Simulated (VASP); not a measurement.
# Infrared spectrum of MgF₂ from first principles

Sellaite (MgF₂), tetragonal, space group P4₂/mnm (No. 136); a = 4.625 Å and c = 3.055 Å. The modes were computed with PBEsol in VASP, at the computed lattice constants. Each line is drawn with a width of 12 cm⁻¹, chosen for the plot; the lines are those of transverse modes, and the longitudinal ones of polar modes lie higher.

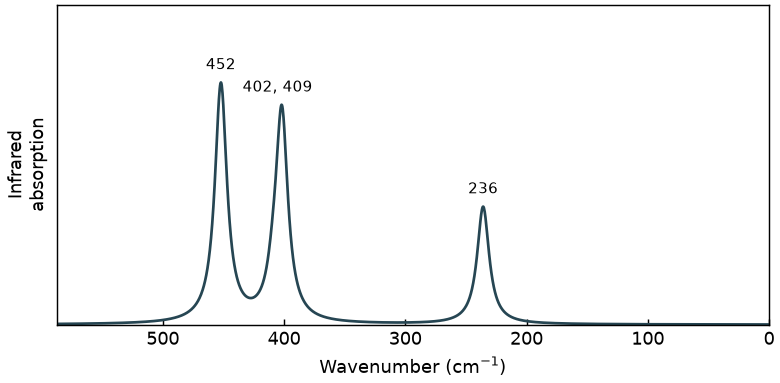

The primitive cell has six atoms, so there are 15 optical modes at the zone centre; they fall on 11 frequencies. The strongest infrared line is the one at 452.1 cm⁻¹.

```
frequency (cm⁻¹)  modes  infrared (strongest = 100)
            81.9      1                           0
           201.5      1                           0
           235.8      2                          49
           288.4      1                           0
           291.9      2                           0
           401.8      1                          86
           403.8      1                           0
           408.8      2                          11
           425.1      1                           0
           452.1      2                         100
           506.8      1                           0
```

Measured cost: 6.6 min on 8 MPI ranks of AMD EPYC 7R43 (Zen 3), shared host (VASP, DFPT phonons and dielectric response, PBEsol, MgF2, 6 atoms, k-mesh 8×8×12, cutoff 560 eV).
